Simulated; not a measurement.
## Run report: Cs₂H, geometry relaxation

- system: Cs₂H (R-3m, 3 atoms in the cell)
- method: DFT, PBE, plane waves, norm-conserving potentials, no spin polarisation

The structure derives from an entry of the Crystallography Open Database.

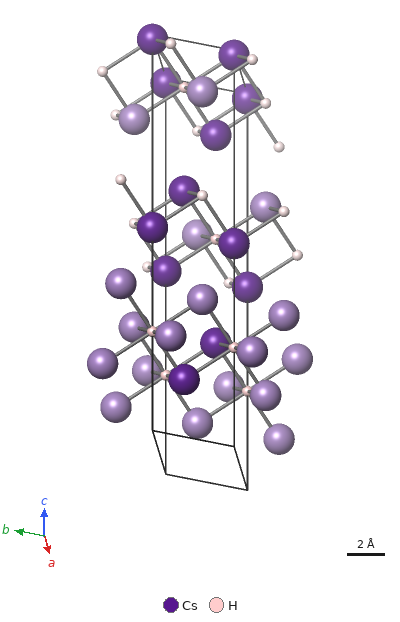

The structure as given in the input (ball-and-stick view of the cell 3 times as large as that of the calculation, set on its symmetry axes, seen at an oblique angle; neighbours outside the cell are drawn fainter). Near neighbours in the crystal (not all of them lie inside the picture): Cs has 3 H at 3.28 Å; H has 6 Cs at 3.28 Å.

**Input**
```yaml
crystal:
  lattice:
    - [-0.3192291878, 7.0634312348, 7.0634312348]
    - [3.3721010235, 0.0, 3.3721010235]
    - [3.3721010235, 3.3721010235, 0.0]
  atoms:
    - { symbol: Cs, position: [-0.0370417545, 0.024694503, 0.024694503] }
    - { symbol: Cs, position: [0.5370417545, -0.024694503, -0.024694503] }
    - { symbol: H, position: [0.75, 0.5, 0.5] }
basis:
  ecutwfc: 420
kpoints:
  mp_grid: { grid: [10, 12, 12] }
hamiltonian:
  xc: pbe
  pseudopotentials: { kind: nc, accuracy: standard }
scf:
  occupations: { method: gaussian, width: 0.1 }
  algorithm: direct_min
output:
  forces: true
  eigenvalues: true
  stress: true
relax:
  adjacent_minimum: "off"
  f_tol: 0.025
  max_steps: 70
  cell: { stress_tol: 0.12 }
```

Run on 2 threads of Arm Neoverse V2, 24 GiB of memory available, shared host.

Run as:
```bash
dft run input.yaml --threads 2 --pin off --max-ram 5120MiB --backend cpu --events-out ev --progress --plain --runs-dir out
```

**Log**
```
Warning: basis.ecutwfc = 420 eV is below the records' recommended 979.609905 eV, and the density's cutoff is lower with it unless basis.ecutrho_ratio is high enough to keep the records' density cutoff: compare with a run at a higher cutoff
Warning: crystal.symmetry: narrowed to the stabiliser of the k-point mesh — unitary ops 12 → 4; excluded 8 operations that carry a point of the 10×12×12 mesh (shift [0, 0, 0]) off the mesh (the run samples exactly the mesh kpoints.mp_grid names, as under crystal.symmetry.detect: false, and its converged state has the mesh's symmetry, not the crystal's; ε∞, the Born charges and the force constants of a linear response (`dielectric:` by the response, `phonons.method: dfpt`) are averaged over those of the crystal's operations that the state keeps within a tolerance, where `mesh_tensors`, `unaveraged_element` or `gamma_mean_max_change_ev_ang2` stands beside them; a row that `dielectric.field_direction` solves alone is averaged likewise, with nothing beside; a Γ-centred mesh of equal divisions is mapped onto itself by every operation and keeps the whole group, as does a half-shifted one under kpoints.further_shifts: images)
Engine: dft, aarch64-unknown-linux-gnu
Pseudopotentials: kind: nc
Pseudopotential: Cs, nc, valence charge 9, recommended cutoff 680.284656 eV (normal), Cs.nc.paw (PseudoDojo's, or run here from an input of PseudoDojo's; its table is named by hamiltonian.pseudopotentials.accuracy)
Pseudopotential: H, nc, valence charge 1, recommended cutoff 979.609905 eV (normal), H.nc.paw (PseudoDojo's, or run here from an input of PseudoDojo's; its table is named by hamiltonian.pseudopotentials.accuracy)
Functional definition: PBE
  parameter kappa = 0.804
  parameter beta = 0.06672455060314922
  exchange = pbe_x(kappa = kappa, mu = beta*pi^2/3)
  correlation = pbe_c(beta = beta)
Crystal: 3 atoms, lattice volume = 164.267 Å³
Basis set: ecut = 420 eV, 3183 PW (Γ), exchange–correlation on 144×64×64 points (8 copies of the dense FFT grid, shifted against one another)
Bands: 14, of which v1, the nominal top of the filled ones, is band 10 counted from 1 (9 counted from 0)
Symmetry: 4 space group operations
k-points: 398 of 1440
Non-local potential: Cs, projectors of the file, l = 0: 2, l = 1: 2, l = 2: 2, l = 3: 2
Non-local potential: H, projectors of the file, l = 0: 2, l = 1: 1
Initial density: superposition of atomic densities (chi_scale 0.1, normalization cell, long waves kept (reshape's long-wave potential 0.08 eV rms))
Initial wavefunctions: pseudopotential atomic-orbital guess
Functional: x = pbe(κ = 0.804, μ = 0.2195149727645171), c = pbe(β = 0.06672455060314922)
iter 1 solved again at ethr=8.65e-3 eV; its pass at ethr=1.00e-1 eV (dr2=1.64e0 eV) is discarded
SCF iter   1: F=—  HF=-1288.709413 eV  |F-HF|=—  |Δ(HF+E_count)|=         —  Δρ=2.25e-2  dr2=1.66e0  ethr=8.65e-3  ⟨swp⟩=6.3  Hψ=33916  notcnv=1
preconditioner: auto → Kerker (q_TF=auto, 1.904 Å⁻¹)  [metal: Δε(μ)=0.003 eV  Ē_g=10.233 eV  σ=0.100 eV  W_gap=0.02  n_scr=22 (ndim 8)  ℏωp=11.2 eV  f_vac=0.000  D(μ)=1.78/eV (n_scr^D=2)]
SCF iter   2: F=—  HF=-1288.251172 eV  |F-HF|=—  |Δ(HF+E_count)|=   4.58e-1  Δρ=1.36e-2  dr2=3.46e-1  ethr=8.65e-3  ⟨swp⟩=4.2  Hψ=14454  notcnv=0  defer=24
iter 3 solved again at ethr=5.61e-5 eV; its pass at ethr=1.82e-3 eV (dr2=1.07e-2 eV) is discarded
SCF iter   3: F=—  HF=-1288.139966 eV  |F-HF|=—  |Δ(HF+E_count)|=   1.11e-1  Δρ=1.57e-3  dr2=1.27e-2  ethr=5.61e-5  ⟨swp⟩=3.6  Hψ=24763  notcnv=0  defer=60
eigensolver tolerance schedule calibrated: the retry pair's looser diagonalisation under-reported the residual by θ = 0.16 (0.11/decade); ethr = c·dr2/N_el runs at the constant in force after the calibration composes with the one it found (an armed cap, an earlier calibration), c = 8.8e-2
SCF iter   4: F=—  HF=-1288.135684 eV  |F-HF|=—  |Δ(HF+E_count)|=   4.28e-3  Δρ=2.25e-4  dr2=9.93e-5  ethr=5.61e-5  ⟨swp⟩=2.3  Hψ=9981  notcnv=0  defer=37
SCF iter   5: F=—  HF=-1288.135708 eV  |F-HF|=—  |Δ(HF+E_count)|=   2.41e-5  Δρ=5.30e-5  dr2=2.97e-6  ethr=4.62e-7  ⟨swp⟩=4.4  Hψ=15650  notcnv=0  defer=24
SCF iter   6: F=—  HF=-1288.135708 eV  |F-HF|=—  |Δ(HF+E_count)|=   1.29e-7  Δρ=1.06e-5  dr2=3.16e-7  ethr=1.38e-8  ⟨swp⟩=3.9  Hψ=13877  notcnv=0  defer=16
SCF iter   7: F=-1288.135708 eV  HF=-1288.135708 eV  |F-HF|=1.84e-8  |Δ(HF+E_count)|=   7.29e-8  Δρ=3.10e-6  dr2=2.35e-8  ethr=1.47e-9  ⟨swp⟩=3.1  Hψ=13121  notcnv=0  defer=14
the search or the solves at the SCF's close seem to have found levels that the self-consistency loop had missed (the run counts 4). By its estimate they hold under 1e-12 electrons; where the run keeps them, the occupations were computed again with them
SCF 1 converged in 7 iterations: F = -1288.135708 eV  dr2 = 2.35e-8
  Residual-converged pass: ⟨swp⟩=4.4  Hψ=16657  notcnv=0  max |occ|·‖R‖ = 6.7e-6 eV (tolerance 6.7e-6 eV)  dr2=2.14e-8  max |Δocc| = 3.6e-8
relax step   1: F+E_penalty+E_count = -1288.13570766 eV  Δ(F+E_penalty+E_count) = +0.000e0 eV  max|allowed force component| = 1.478e-3 eV/Å  Δτ_max = 0.0000 Å  P = +0.037 GPa  Ω = 164.267 Å³  (7 SCF iters, dr2 threshold 1.00e-7 eV, accepted)
Initial density: handed on by an earlier stage of this run
Initial wavefunctions: pseudopotential atomic-orbital guess (no wavefunctions were taken with the density)
iter 1 solved again at ethr=5.13e-7 eV; its pass at ethr=1.00e-1 eV (dr2=9.76e-5 eV) is discarded
SCF iter   1: F=—  HF=-1288.135707 eV  |F-HF|=—  |Δ(HF+E_count)|=         —  Δρ=4.21e-6  dr2=3.02e-8  ethr=5.13e-7  ⟨swp⟩=18.9  Hψ=67633  notcnv=313
preconditioner: auto → Kerker (q_TF=auto, 1.904 Å⁻¹)  [metal: Δε(μ)=0.015 eV  Ē_g=10.339 eV  σ=0.100 eV  W_gap=0.08  n_scr=22 (ndim 8)  ℏωp=11.2 eV  f_vac=0.000  D(μ)=1.57/eV (n_scr^D=2)]
SCF iter   2: F=—  HF=-1288.135708 eV  |F-HF|=—  |Δ(HF+E_count)|=   8.84e-7  Δρ=4.32e-6  dr2=2.56e-8  ethr=1.59e-10  ⟨swp⟩=6.0  Hψ=23022  notcnv=0  defer=3
SCF iter   3: F=—  HF=-1288.135708 eV  |F-HF|=—  |Δ(HF+E_count)|=   8.00e-9  Δρ=1.37e-6  dr2=4.64e-9  ethr=1.35e-10  ⟨swp⟩=4.0  Hψ=12836  notcnv=0  defer=1
iter 4 solved again at ethr=1.00e-12 eV; its pass at ethr=2.44e-11 eV (dr2=3.12e-11 eV) is discarded
SCF iter   4: F=-1288.135708 eV  HF=-1288.135708 eV  |F-HF|=3.62e-11  |Δ(HF+E_count)|=   1.68e-9  Δρ=1.36e-7  dr2=4.85e-11  ethr=1.00e-12  ⟨swp⟩=3.9  Hψ=20538  notcnv=0
eigensolver tolerance schedule calibrated: the retry pair's looser diagonalisation under-reported the residual by θ = 0.36 (0.26/decade); ethr = c·dr2/N_el runs at the constant in force after the calibration composes with the one it found (an armed cap, an earlier calibration), c = 1.5e-2
SCF 2 converged in 4 iterations: F = -1288.135708 eV  dr2 = 4.85e-11
  Residual-converged pass: ⟨swp⟩=4.0  Hψ=15690  notcnv=0  max |occ|·‖R‖ = 2.8e-7 eV (tolerance 2.8e-7 eV)  dr2=4.98e-11  max |Δocc| = 9.6e-12
relax step   2: F+E_penalty+E_count = -1288.13570767 eV  Δ(F+E_penalty+E_count) = -1.302e-8 eV  max|allowed force component| = 1.484e-3 eV/Å  Δτ_max = 0.0000 Å  P = +0.037 GPa  Ω = 164.267 Å³  stress off target by 5.24e-2 GPa  SCF on the basis re-selected at this cell (its energy is not comparable with the rows above)  (4 SCF iters)
```

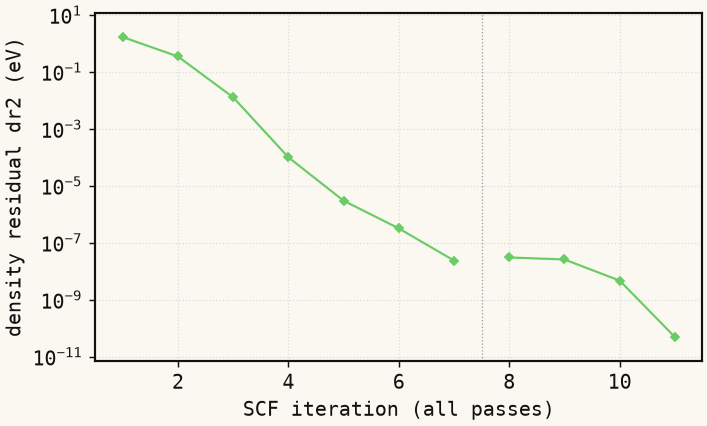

Convergence of the self-consistent field: density residual dr2 against the SCF iteration. The dotted lines part the SCF passes of the relaxation: geometry steps, rejected trials and re-solves on a re-selected basis. The passes take 7 and 4 iterations.

```
basis re-selected at this cell: Δ(F+E_penalty+E_count) = -1.302e-8 eV, ΔP = -0.000 GPa vs the last step (what re-selecting the basis moved, of the pressure what is left beyond the Pulay correction that the steps carried, after the strain that the cell walked since its last selection, with what the two solves' SCF thresholds leave and, on support functions, any second-order correction that the steps lacked; it is no measure of the basis error at this ecutwfc). This SCF's stress stands 5.24e-2 GPa from its target on what of the cell is left free (relax.cell.stress_tol is 1.20e-1 GPa) and its largest allowed force component is 1.48e-3 eV/Å (relax.f_tol is 2.50e-2 eV/Å): within both
SCF converged after 4 iterations
Stability not checked: this state was not tested for a lower state beside it, because a direct minimisation reached the state, and no test of it is asked (direct_minimisation; see scf.lower_state_search)
Free energy (F): -1288.135708 eV
Harris-Foulkes:  -1288.135708 eV  (|F-HF|=3.62e-11)
Internal energy: -1288.127859 eV  (E = F + TS)
E sigma→0 (E₀):  -1288.131783 eV
Entropy (-TS):   -0.007849 eV (-2.616 meV/atom)
Fermi energy:    3.922263 eV
--- Per-component energies (eV) ---
  E_band       = -152.721368
  E_kinetic    = 293.616168
  E_local      = -846.858131  (includes V_loc(G=0)·N_el)
  E_nonlocal   = 175.969525
  E_hartree    = 244.034222
  E_xc         = -382.865894
  E_vxc        = -263.517347  (∫ρ·V_xc dr)
  E_ewald      = -772.023749
  E_smearing   = -0.007849  (= −TS)
  E_closure    = 0.000000  (closes the sum)
  Σ components = -1288.135708   (vs F -1288.135708, Δ=0.00e0)
--- Forces (eV/Å), atoms counted from 1 ---
  atom   1  Cs    -0.00147003     0.00148404     0.00148404
  atom   2  Cs     0.00147003    -0.00148404    -0.00148404
  atom   3  H      0.00000000     0.00000000     0.00000000
  max |Σ_I F_I| component: 3.16e-30 eV/Å
--- Stress (GPa, compression-positive) ---
        0.037000      -0.007707      -0.007707
       -0.007707       0.037009       0.007720
       -0.007707       0.007720       0.037009
  P = ⅓ Tr σ = 0.0370 GPa (0.370 kbar)
--- Band table (eV; the first three rows and the last of 398) ---
  k-point 0: bands = ["-19.8207", "-19.7789", "-6.8693", "-6.4813", "-6.4813", "-6.4180", "-6.4179", "-6.4179", "0.6634", "3.5149", "3.8790", "6.4386", "6.4386", "6.4857"]
  k-point 1: bands = ["-19.8183", "-19.7780", "-6.8591", "-6.5141", "-6.4893", "-6.4449", "-6.4216", "-6.4144", "0.7199", "3.4718", "4.0241", "6.2178", "6.5264", "6.5695"]
  k-point 2: bands = ["-19.8117", "-19.7754", "-6.8335", "-6.5937", "-6.5103", "-6.5102", "-6.4321", "-6.4162", "0.8615", "3.4255", "4.3789", "5.9360", "6.2209", "6.6973"]
  k-point 397: bands = ["-19.7804", "-19.7686", "-6.8958", "-6.8269", "-6.5818", "-6.5816", "-6.5045", "-6.4873", "1.1850", "4.3950", "4.8854", "4.9665", "5.5494", "6.2787"]
--- Relaxed structure (1 steps of the walk, 1 accepted, 1 SCFs on fresh bases) ---
  F+E_penalty+E_count = -1288.13570767 eV   max|allowed force component| = 1.484e-3 eV/Å   (the final SCF, on the basis selected at the relaxed cell)
  cell:  # Å, volume = 164.2675 Å³
    - [-0.3192291878, 7.0634312348, 7.0634312348]
    - [3.3721010235, 0.0, 3.3721010235]
    - [3.3721010235, 3.3721010235, 0.0]
  atoms:
    - { symbol: Cs, position: [-0.03704175450000001, 0.024694502999999996, 0.024694503] }
    - { symbol: Cs, position: [0.5370417545, -0.02469450299999998, -0.02469450299999998] }
    - { symbol: H, position: [0.7500000000000001, 0.5000000000000002, 0.5000000000000002] }
```

**Trajectory as extended XYZ (Å, eV, eV/Å), 2 frames, from step=1 to step=2**
```
3
Lattice="-0.3192 7.0634 7.0634 3.3721 0.0000 3.3721 3.3721 3.3721 0.0000" Properties=species:S:1:pos:R:3:forces:R:3 step=1 energy=-1288.13571 pressure_GPa=0.04
Cs    0.1784   -0.1784   -0.1784   -0.0015   0.0015   0.0015
Cs   -0.3380    3.7101    3.7101    0.0015  -0.0015  -0.0015
H     3.1327    6.9836    6.9836    0.0000   0.0000   0.0000
3
Lattice="-0.3192 7.0634 7.0634 3.3721 0.0000 3.3721 3.3721 3.3721 0.0000" Properties=species:S:1:pos:R:3:forces:R:3 step=2 energy=-1288.13571 pressure_GPa=0.04
Cs    0.1784   -0.1784   -0.1784   -0.0015   0.0015   0.0015
Cs   -0.3380    3.7101    3.7101    0.0015  -0.0015  -0.0015
H     3.1327    6.9836    6.9836    0.0000   0.0000   0.0000
```

**Summary**

```json
{"quantity": "outcome", "value": "converged"}
{"quantity": "space group (tolerance 0.01 Å)", "value": "R-3m (166)"}
{"quantity": "electrons treated", "value": "19"}
{"quantity": "free energy", "value": "−1288.1357 eV"}
{"quantity": "Fermi energy", "value": "3.922 eV"}
{"quantity": "gap on the k-point mesh", "value": "none (metallic)"}
{"quantity": "pressure", "value": "0.04 GPa"}
{"quantity": "final volume", "value": "164.27 Å³"}
{"quantity": "largest force (length of the vector) at the end", "value": "0.003 eV/Å"}
{"quantity": "final cell", "value": "a = 9.994 Å, b = 4.769 Å, c = 4.769 Å, α = 60.00°, β = 61.50°, γ = 61.50°"}
{"quantity": "wall time", "value": "1.9 min (CPU time 3.8 min)"}
{"quantity": "peak memory", "value": "1.8 GiB"}
```

**Remarks**

Settings chosen away from the usual ones: scf.algorithm set to direct_min; hamiltonian.pseudopotentials set to {"kind": "nc", "accuracy": "standard"}. These settings are looser than, or depart from, a standard set-up, so the numbers are not reference values for this system. Warnings of the run: the cutoff is below the recommended one; the k-point mesh lowers the symmetry that the run can use.
